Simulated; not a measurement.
Mg$_{2}$ScCr$_{3}$S$_{8}$: field-gradient calculation (part 1 of 3)

System: Mg$_{2}$ScCr$_{3}$S$_{8}$ (14 atoms in the cell).
Method: DFT, r2SCAN, plane-wave PAW, default files, scalar-relativistic, spin-polarised.

The structure derives from a Materials Project entry. It belongs to a series of runs on one base structure; here: functional r2SCAN, antiparallel start moments. Figures and captions count atoms from 1; the log counts them from 0 in places.

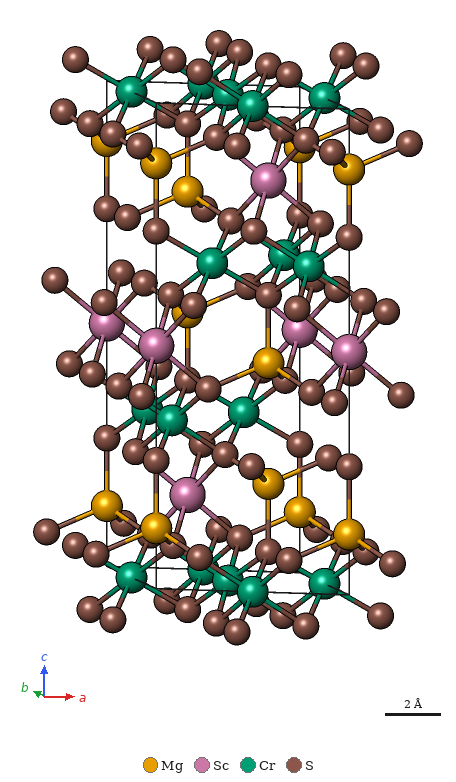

Fig. 1: The structure (ball-and-stick view of the cell 3 times as large as that of the calculation, set on its symmetry axes, seen slightly off an axis; bonded neighbours outside the cell are drawn too). Near neighbours in the crystal (not all of them lie inside the picture): Mg has 4 S at 2.44 to 2.49 Å; Sc has 6 S at 2.56 Å; Cr has 6 S at 2.44 to 2.45 Å; S has 3 Cr at 2.45 Å and 1 Mg at 2.49 Å; S has 2 Cr at 2.44 Å, 1 Mg at 2.44 Å and 1 Sc at 2.56 Å.

## Results in brief

| quantity | value |
| --- | --- |
| outcome | converged |
| space group (tolerance 0.01 Å) | R-3m (166) |
| electrons treated | 121 |
| free energy | −23408.0136 eV |
| Fermi energy | 7.277 eV |
| gap on the k-point mesh | 1.65 eV |
| net moment of the cell | 3.00 μB |
| integrated absolute moment | 10.09 μB |
| pressure | −0.78 GPa |
| field gradient V_zz (10²¹ V/m²) | Mg −0.1000, Mg −0.1000, Sc −0.99, Cr 0.92, Cr 0.70, Cr 0.92, S −0.82, S −5.04 (the first 8 of 14 sites) |
| largest force (length of the vector) | 0.311 eV/Å |
| hardware | 1 thread of Arm Neoverse V2, 112 GiB of memory available, shared host |
| wall time | 8.8 min |
| peak memory | 2.2 GiB |

## Notes

The electronic state found may not be the lowest one. The program warns: another magnetic order may lie lower; the state was not tested for a lower one. Semilocal DFT without U tends to delocalise the d electrons of such compounds and to underestimate the gap.

## The input
```yaml
crystal:
  lattice:
    - [3.6604645038, 2.1133701666, 5.953193254]
    - [-3.6604645038, 2.1133701666, 5.953193254]
    - [0.0, -4.2267403333, 5.953193254]
  atoms:
    - { symbol: Mg, position: [0.87563593, 0.87563593, 0.87563593] }
    - { symbol: Mg, position: [0.12436407, 0.12436407, 0.12436407] }
    - { symbol: Sc, position: [0.5, 0.5, 0.5] }
    - { symbol: Cr, position: [0.5, 0.5, 0.0], spin: 3.0 }
    - { symbol: Cr, position: [0.0, 0.5, 0.5], spin: -3.0 }
    - { symbol: Cr, position: [0.5, 0.0, 0.5], spin: 3.0 }
    - { symbol: S, position: [0.73615167, 0.73615167, 0.73615167] }
    - { symbol: S, position: [0.25343509, 0.25343509, 0.71689185] }
    - { symbol: S, position: [0.25343509, 0.71689185, 0.25343509] }
    - { symbol: S, position: [0.71689185, 0.25343509, 0.25343509] }
    - { symbol: S, position: [0.74656491, 0.28310815, 0.74656491] }
    - { symbol: S, position: [0.28310815, 0.74656491, 0.74656491] }
    - { symbol: S, position: [0.26384833, 0.26384833, 0.26384833] }
    - { symbol: S, position: [0.74656491, 0.74656491, 0.28310815] }
magnetization:
  spin_polarized: true
kpoints:
  mp_grid: { grid: [5, 5, 5] }
scf:
  occupations: { method: fermi_dirac, width: 0.02 }
hamiltonian:
  xc: r2scan
  pseudopotentials: { kind: paw }
output:
  forces: true
  stress: true
  populations: true
  efg:
    quadrupole_moments_barn: { Mg: 0.1994, Sc: -0.22, Cr: -0.15, S: -0.0694 }
    contact_densities: true
  write_density: true
  write_potential: true
  elf: true
  volumetric_format: npy
```

Launch command:
```bash
dft run input.yaml --threads 1 --pin off --max-ram 3072MiB --backend cpu --events-out ev --progress --plain --runs-dir out
```

## The program's output
```
Engine: dft, aarch64-unknown-linux-gnu
Pseudopotentials: kind: paw
Pseudopotential: Mg, paw, valence charge 10, recommended cutoff 500 eV (meta_gga), Mg.paw
Pseudopotential: Sc, paw, valence charge 11, recommended cutoff 500 eV (meta_gga), Sc.paw
Pseudopotential: Cr, paw, valence charge 14, recommended cutoff 500 eV (meta_gga), Cr.paw
Pseudopotential: S, paw, valence charge 6, recommended cutoff 500 eV (meta_gga), S.paw
Functional definition: r2SCAN
  parameter k0 = 0.174
  parameter k1 = 0.065
  parameter a1 = 4.9479
  exchange = r2scan_x(k0 = k0, k1 = k1, a1 = a1)
  correlation = r2scan_c
Crystal: 14 atoms, lattice volume = 276.320 Å³
Basis set: ecut = 500 eV, 6993 PW (Γ), exchange–correlation on 216×216×216 points (64 copies of the dense FFT grid, shifted against one another)
Bands: 79, of which v1, the nominal top of the filled ones, is band 61 counted from 1 (60 counted from 0)
Symmetry: 4 space group operations
Space group: C2/m (ITA 12), of the structure as read, at distance tolerance 6.5e-5 Å
Magnetic group: BNS 12.58 (UNI 65), of the structure as read, at distance tolerance 6.5e-5 Å
k-points: 39 of 125
Non-local potential: Mg, projectors of the file, l = 0: 3, l = 1: 2, l = 2: 1
Non-local potential: Sc, projectors of the file, l = 0: 3, l = 1: 2, l = 2: 3, l = 3: 1
Non-local potential: Cr, projectors of the file, l = 0: 3, l = 1: 2, l = 2: 3, l = 3: 1
Non-local potential: S, projectors of the file, l = 0: 2, l = 1: 2, l = 2: 2
PAW form: soft (Blöchl's): semilocal exchange-correlation on the pseudo side does not see the compensation charge
PAW frozen core: Mg, regenerated for the run's functional (the file was generated under x = pbe(κ = 0.804, μ = 0.2195149727645171), c = pbe(β = 0.06672455060314922))
PAW frozen core: Sc, regenerated for the run's functional (the file was generated under x = pbe(κ = 0.804, μ = 0.2195149727645171), c = pbe(β = 0.06672455060314922))
PAW frozen core: Cr, regenerated for the run's functional (the file was generated under x = pbe(κ = 0.804, μ = 0.2195149727645171), c = pbe(β = 0.06672455060314922))
PAW frozen core: S, regenerated for the run's functional (the file was generated under x = pbe(κ = 0.804, μ = 0.2195149727645171), c = pbe(β = 0.06672455060314922))
PAW one-centre angular grid: Mg, 302 points (default); XC on 224 Gauss nodes
PAW one-centre angular grid: Sc, 590 points (default); XC on 160 Gauss nodes
PAW one-centre angular grid: Cr, 590 points (default); XC on 160 Gauss nodes
PAW one-centre angular grid: S, 302 points (default); XC on 160 Gauss nodes
Initial density: superposition of atomic densities (chi_scale 0.1, normalization cell, long waves kept (reshape's long-wave potential 0.01 eV rms))
Starting moments: Σ|m| = 9 μB on 3 of 14 sites
Initial wavefunctions: pseudopotential atomic-orbital guess
Functional: x = r2scan, c = r2scan; τ floored in thin density (d = 2e-4 eV/Å³)
SCF iter   1: F=—  HF=-23406.381329 eV  |F-HF|=—  |Δ(HF+E_count)|=         —  Δρ=3.16e-2 (↑2.95e-2 ↓3.16e-2)  dr2=8.34e0  dr2_τ=8.55e-2  dr2_m=7.54e-1  M=3.000 μB ∫|m|=9.782 μB  β_m=1.00  ethr=3.10e-3  ⟨swp⟩=6.0  Hψ=22564  notcnv=0  defer=25
Mixer restart at iter 1: flushing history
preconditioner: auto → Resta (q_TF=auto, 2.377 Å⁻¹)  ε∞=6.6  [insulator: Δε(μ)=0.796 eV  Ē_g=8.052 eV  σ=0.020 eV  W_gap=1.00  n_scr=58 (ndim 8)  ℏωp=19.1 eV  f_vac=0.000  D(μ)=0.00/eV (n_scr^D=0)  ε∞_Penn≈6.6]
spin=Collinear: Resta preconditioning applied to the charge; magnetization (m = ρ↑ − ρ↓) channel mixes plain (no charge-response kernel on spin).
SCF iter   2: F=—  HF=-23407.478824 eV  |F-HF|=—  |Δ(HF+E_count)|=    1.10e0  Δρ=1.64e-2 (↑1.63e-2 ↓1.64e-2)  dr2=2.91e0  dr2_τ=1.44e-2  dr2_m=4.93e-2  M=3.000 μB ∫|m|=9.925 μB  β_m=1.00  ethr=3.10e-3  ⟨swp⟩=2.0  Hψ=12123  notcnv=0  defer=981  κ⁻¹=1.0e0(r=1)
SCF iter   3: F=—  HF=-23407.718890 eV  |F-HF|=—  |Δ(HF+E_count)|=   2.40e-1  Δρ=8.95e-3 (↑8.73e-3 ↓8.95e-3)  dr2=8.02e-1  dr2_τ=8.00e-3  dr2_m=4.24e-3  M=3.000 μB ∫|m|=9.952 μB  β_m=1.00  ethr=2.41e-3  ⟨swp⟩=2.6  Hψ=9760  notcnv=0  defer=1055  κ⁻¹=4.2e-2(r=2)
SCF iter   4: F=—  HF=-23407.992973 eV  |F-HF|=—  |Δ(HF+E_count)|=   2.74e-1  Δρ=2.68e-3 (↑2.68e-3 ↓2.67e-3)  dr2=8.93e-2  dr2_τ=7.12e-4  dr2_m=1.15e-3  M=3.000 μB ∫|m|=9.994 μB  β_m=1.00  ethr=6.63e-4  ⟨swp⟩=2.1  Hψ=11095  notcnv=0  defer=1051  κ⁻¹=6.7e-3(r=3)
SCF iter   5: F=—  HF=-23408.006550 eV  |F-HF|=—  |Δ(HF+E_count)|=         —  Δρ=1.54e-3 (↑1.53e-3 ↓1.54e-3)  dr2=3.14e-2  dr2_τ=1.62e-4  dr2_m=8.36e-5  M=3.000 μB ∫|m|=10.049 μB  β_m=1.00  ethr=7.38e-5  ⟨swp⟩=2.8  Hψ=10440  notcnv=0  defer=1051
Mixer restart at iter 5: flushing history
SCF iter   6: F=—  HF=-23408.008938 eV  |F-HF|=—  |Δ(HF+E_count)|=   2.39e-3  Δρ=1.17e-3 (↑1.17e-3 ↓1.16e-3)  dr2=2.01e-2  dr2_τ=8.68e-5  dr2_m=1.38e-5  M=3.000 μB ∫|m|=10.064 μB  β_m=1.00  ethr=2.60e-5  ⟨swp⟩=2.0  Hψ=6541  notcnv=0  defer=1051  κ⁻¹=1.0e0(r=1)
SCF iter   7: F=—  HF=-23408.013102 eV  |F-HF|=—  |Δ(HF+E_count)|=   4.16e-3  Δρ=4.37e-4 (↑4.36e-4 ↓4.37e-4)  dr2=4.98e-3  dr2_τ=8.98e-6  dr2_m=8.30e-6  M=3.000 μB ∫|m|=10.094 μB  β_m=1.00  ethr=1.66e-5  ⟨swp⟩=2.4  Hψ=9572  notcnv=0  defer=1051  κ⁻¹=1.5e-2(r=2)
SCF iter   8: F=—  HF=-23408.013524 eV  |F-HF|=—  |Δ(HF+E_count)|=   4.22e-4  Δρ=2.37e-4 (↑2.37e-4 ↓2.27e-4)  dr2=8.53e-4  dr2_τ=6.04e-6  dr2_m=1.75e-5  M=3.000 μB ∫|m|=10.094 μB  β_m=1.00  ethr=4.12e-6  ⟨swp⟩=2.5  Hψ=8903  notcnv=0  defer=1051  κ⁻¹=3.4e-3(r=3)
SCF iter   9: F=—  HF=-23408.013521 eV  |F-HF|=—  |Δ(HF+E_count)|=   2.19e-6  Δρ=1.40e-4 (↑1.34e-4 ↓1.40e-4)  dr2=2.64e-4  dr2_τ=2.21e-6  dr2_m=9.96e-7  M=3.000 μB ∫|m|=10.095 μB  β_m=1.00  ethr=7.05e-7  ⟨swp⟩=2.0  Hψ=10312  notcnv=0  defer=1051  κ⁻¹=2.5e-3(r=4)
SCF iter  10: F=—  HF=-23408.013591 eV  |F-HF|=—  |Δ(HF+E_count)|=   6.92e-5  Δρ=5.49e-5 (↑5.40e-5 ↓5.49e-5)  dr2=3.28e-5  dr2_τ=3.48e-7  dr2_m=3.65e-8  M=3.000 μB ∫|m|=10.093 μB  β_m=1.00  ethr=2.18e-7  ⟨swp⟩=2.0  Hψ=10068  notcnv=0  defer=1051  κ⁻¹=7.5e-4(r=5)
SCF iter  11: F=—  HF=-23408.013613 eV  |F-HF|=—  |Δ(HF+E_count)|=   2.28e-5  Δρ=3.08e-5 (↑3.08e-5 ↓2.97e-5)  dr2=1.21e-5  dr2_τ=1.01e-7  dr2_m=1.53e-7  M=3.000 μB ∫|m|=10.092 μB  β_m=1.00  ethr=2.71e-8  ⟨swp⟩=2.1  Hψ=8314  notcnv=0  defer=1051  κ⁻¹=1.2e-4(r=6)
SCF iter  12: F=—  HF=-23408.013617 eV  |F-HF|=—  |Δ(HF+E_count)|=   3.70e-6  Δρ=1.39e-5 (↑1.32e-5 ↓1.39e-5)  dr2=2.86e-6  dr2_τ=2.27e-8  dr2_m=7.29e-9  M=3.000 μB ∫|m|=10.091 μB  β_m=1.00  ethr=9.99e-9  ⟨swp⟩=2.0  Hψ=8392  notcnv=0  defer=1051  κ⁻¹=3.1e-5(r=7)
SCF iter  13: F=—  HF=-23408.013617 eV  |F-HF|=—  |Δ(HF+E_count)|=   1.01e-7  Δρ=8.26e-6 (↑8.26e-6 ↓6.89e-6)  dr2=6.03e-7  dr2_τ=7.53e-9  dr2_m=1.64e-8  M=3.000 μB ∫|m|=10.091 μB  β_m=1.00  ethr=2.37e-9  ⟨swp⟩=2.0  Hψ=9243  notcnv=0  defer=1051  κ⁻¹=4.6e-6(r=8)
SCF iter  14: F=—  HF=-23408.013618 eV  |F-HF|=—  |Δ(HF+E_count)|=   5.84e-7  Δρ=5.37e-6 (↑5.37e-6 ↓4.78e-6)  dr2=3.28e-7  dr2_τ=2.94e-9  dr2_m=5.05e-9  M=3.000 μB ∫|m|=10.091 μB  β_m=1.00  ethr=4.98e-10  ⟨swp⟩=2.9  Hψ=10451  notcnv=0  defer=1051  κ⁻¹=2.4e-6(r=8)
SCF iter  15: F=—  HF=-23408.013618 eV  |F-HF|=—  |Δ(HF+E_count)|=   3.23e-7  Δρ=1.97e-6 (↑1.97e-6 ↓1.93e-6)  dr2=6.01e-8  dr2_τ=3.02e-10  dr2_m=4.84e-10  M=3.000 μB ∫|m|=10.091 μB  β_m=1.00  ethr=2.71e-10  ⟨swp⟩=2.0  Hψ=10881  notcnv=0  defer=1051  κ⁻¹=8.5e-7(r=8)
SCF iter  16: F=—  HF=-23408.013618 eV  |F-HF|=—  |Δ(HF+E_count)|=   3.36e-8  Δρ=1.61e-6 (↑1.61e-6 ↓1.44e-6)  dr2=1.85e-8  dr2_τ=3.74e-10  dr2_m=3.38e-10  M=3.000 μB ∫|m|=10.091 μB  β_m=1.00  ethr=4.97e-11  ⟨swp⟩=2.0  Hψ=8730  notcnv=0  defer=1051  κ⁻¹=6.9e-6(r=8)
SCF iter  17: F=-23408.013618 eV  HF=-23408.013618 eV  |F-HF|=8.28e-9  |Δ(HF+E_count)|=   2.58e-8  Δρ=1.22e-6 (↑1.22e-6 ↓1.17e-6)  dr2=1.55e-8  dr2_τ=2.32e-10  dr2_m=7.66e-11  M=3.000 μB ∫|m|=10.091 μB  ethr=1.53e-11  ⟨swp⟩=12.4  Hψ=42352  notcnv=0
SCF 1 converged in 17 iterations: F = -23408.013618 eV  dr2 = 1.55e-8
  greatest PAW one-centre occupation: 1.000 electrons in one spin orbital (limit 2), on the Cr atom at site 5 (counted from 0), in its partial waves of l = 0
```

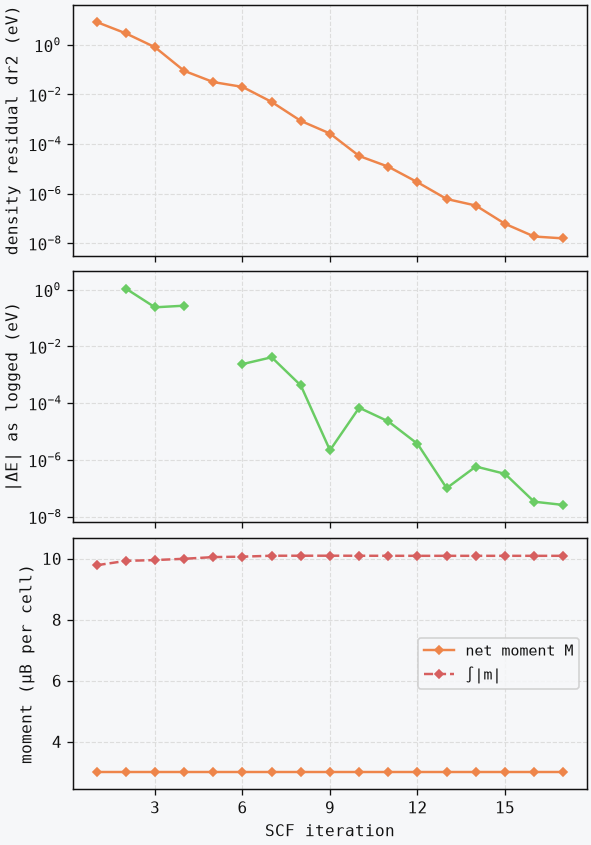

Fig. 2: Convergence of the self-consistent field: density residual dr2, size of the energy change and magnetic moment against the SCF iteration. The residual falls at every step. The net moment stays at 3.0 μB per cell.

```
WARN: an SCF from ferromagnetic starting moments (0.00, 0.00, 0.00, 3.00, 3.00, 3.00, 0.00, 0.00, 0.00, 0.00, 0.00, 0.00, 0.00, 0.00 Bohr magnetons, atom by atom) was not made, by what the run has read of turns of its moments that order reads lower: the deck asks for what bars it, or types moments that do (magnetization.spin_polarized, in the input reference, names some of the keys), or the run goes by scf.lower_state_search: light, the default, which as a rule tries one only behind a close that has lost an order of both signs, or on which an open d or half-filled 4f shell of a PAW file has lost a moment that was set nearer to Hund's than to what is left; or, under a Hubbard U, one that names an f shell that the input leaves bare beside given moments, or a larger moment for a shell of low spin that is given one. standard, with a start from the atoms, tries one behind each close (in a relaxation, ahead of its steps or at their end). To set out from that order, type those moments (crystal.atoms[].spin; where shells were raised to Hund's moment, beside crystal.symmetry.detect: false) under scf.lower_state_search: light. The bands of the close that named these starting moments, or of the one ahead of a search that led to it (under cold or Methfessel-Paxton smearing those of the Gaussian ahead of it) read a cost of -66.84 meV for the turn to them, carried on from a small turn (-66.84 by the pairs of d shells alone)
this state was not tested for a lower state beside it, because the mixer in use, unlike msr1, does not test its closes by its own steps (another_mixer; see scf.mixing.algorithm and scf.lower_state_search)
SCF converged after 17 iterations
Magnetization: 3.0000 μB (62.0000 up, 59.0000 down)
Absolute magnetization: 10.0912 μB (∫|ρ↑−ρ↓|, with the PAW one-centre terms)
Spin contamination: 3.1401 ħ² per cell (⟨S²⟩ above its minimum at these occupations)
Per-site moments (μB) at R_I (Å): [(0.0031804705723872547, 1.0047871667533983), (0.0031804705723869967, 1.0047871667533985), (0.007832564535352624, 1.055041431502444), (2.76707181268599, 1.0052015699241599), (-2.731076789447655, 1.0052015699239127), (2.76707181268599, 1.0052015699241599), (-0.025363363710493247, 1.0109488319128623), (-0.0013211963704006858, 1.0047871667556567), (-0.001321196370400756, 1.0047871667556567), (-0.03764909738594611, 1.0047871667533985), (-0.001321196370400664, 1.0047871667556567), (-0.03764909738594608, 1.0047871667533983), (-0.025363363710493074, 1.0109488319128626), (-0.0013211963704006908, 1.0047871667556567)]
Free energy (F): -23408.013618 eV
Harris-Foulkes:  -23408.013618 eV  (|F-HF|=8.28e-9)
Internal energy: -23408.013618 eV  (E = F + TS)
E sigma→0 (E₀):  -23408.013618 eV
Fermi energy:    7.276563 eV
--- Per-component energies (eV) ---
  E_band       = -1874.274472
  E_kinetic    = 2293.210988
  E_local      = -11858.678753  (includes V_loc(G=0)·N_el)
  E_nonlocal   = 740.493586
  E_hartree    = 4717.689023
  E_xc         = -1303.346242
  E_vxc        = -1577.220234  (∫ρ·V_xc dr)
  E_paw        = -10045.923019  (= ΣΔE_a)
  E_vpaw       = -994.290585  (= ΣTr[D̂ρ^β])
  E_aug_tail   = 0.000673  (compensation charges beyond the density's cutoff)
  E_vtau       = 86.820288  (kinetic-family band-sum trace: ∫τ·v_τ [+ j·A + Jᵃ·Aᵃ] dr)
  E_ewald      = -7949.473851
  E_core_change = -1.986024  (= ΣΔE_core)
  E_smearing   = -0.000000  (= −TS)
  E_closure    = -0.000000  (closes the sum)
  Σ components = -23408.013618   (vs F -23408.013618, Δ=0.00e0)
--- Forces (eV/Å), atoms counted from 1 ---
  atom   1  Mg    -0.00609262    -0.00351757    -0.00603151
  atom   2  Mg     0.00609262     0.00351757     0.00603151
  atom   3  Sc     0.00000000     0.00000000    -0.00000000
  atom   4  Cr     0.00000000     0.00000000     0.00000000
  atom   5  Cr    -0.00000000    -0.00000000     0.00000000
  atom   6  Cr     0.00000000     0.00000000    -0.00000000
  atom   7  S     -0.01679436    -0.00969623     0.31013154
  atom   8  S     -0.00312634    -0.09976930     0.08065054
  atom   9  S     -0.08796592     0.04717716     0.08065054
  atom  10  S      0.05872867     0.03390701     0.05111905
  atom  11  S      0.08796592    -0.04717716    -0.08065054
  atom  12  S     -0.05872867    -0.03390701    -0.05111905
  atom  13  S      0.01679436     0.00969623    -0.31013154
  atom  14  S      0.00312634     0.09976930    -0.08065054
  max |Σ_I F_I| component: 1.39e-17 eV/Å
--- Stress (GPa, compression-positive) ---
       -1.131723      -0.080246      -0.088420
       -0.080246      -1.039062      -0.051049
       -0.088426      -0.051053      -0.174770
  P = ⅓ Tr σ = -0.7819 GPa (-7.819 kbar)
```
